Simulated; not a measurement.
# Ti₃Sn in the zone of its parent lattice

Ti₃Sn (space group Cmcm, No. 63), a = 5.733 Å, b = 10.497 Å and c = 4.741 Å. Its primitive cell is four times as large as that of a simpler lattice with two atoms a cell, if the elements that take turns on its sites are counted as one. Each dot is a state; its area is the share of a small-cell state that it holds at that k. Computed with r²SCAN (a plane-wave cutoff of 500 eV and 8 × 8 × 8 k-points). Zero is the Fermi level. Labels are those of the small cell's zone, taken as ideal.

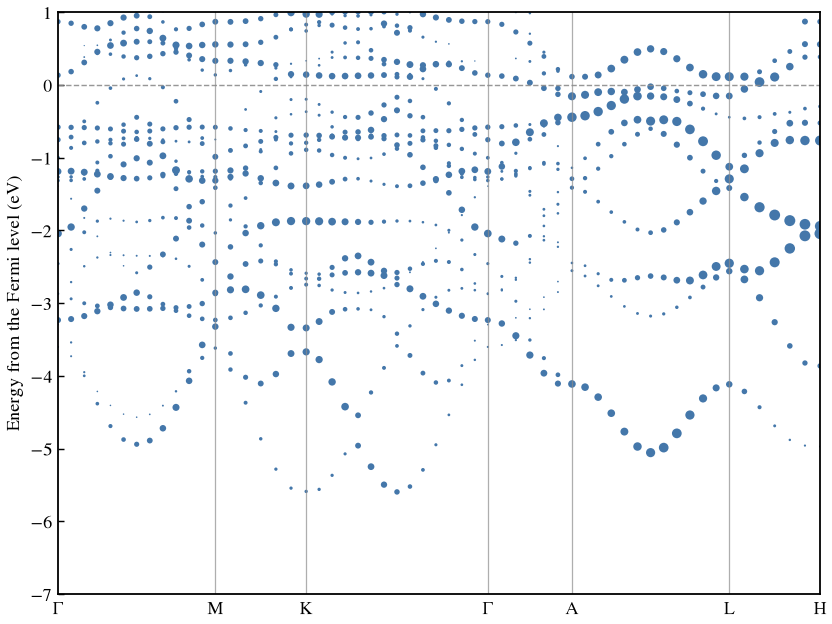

Levels that hold at least 0.8 of a state, those at one energy counted together, carry 16 % of the filled weight down to −5.0 eV, fragments under one half 65 %. Levels that share a state thus hold most of the filled weight in this range. Deeper bands aren't counted, and may be mixed less or more.

## Exercises

1. Why are some of the bands faint?

## Answers

1. The true cell is four times as large, so four wave vectors of the small cell fold onto one, and the order mixes their states. A state's shares over them add up to one. A state that is faint here has its weight at the others.

Spin–orbit coupling is left out; with Sn it would split and shift some states.

Run time: 62 s on 4 threads of Intel Xeon Platinum 8488C (Sapphire Rapids), shared host (SCF, states at listed k-points, bands and DOS, r2SCAN, Ti3Sn, 8 atoms, k-mesh 8×8×8, cutoff 500 eV, dense mesh 10×10×10).
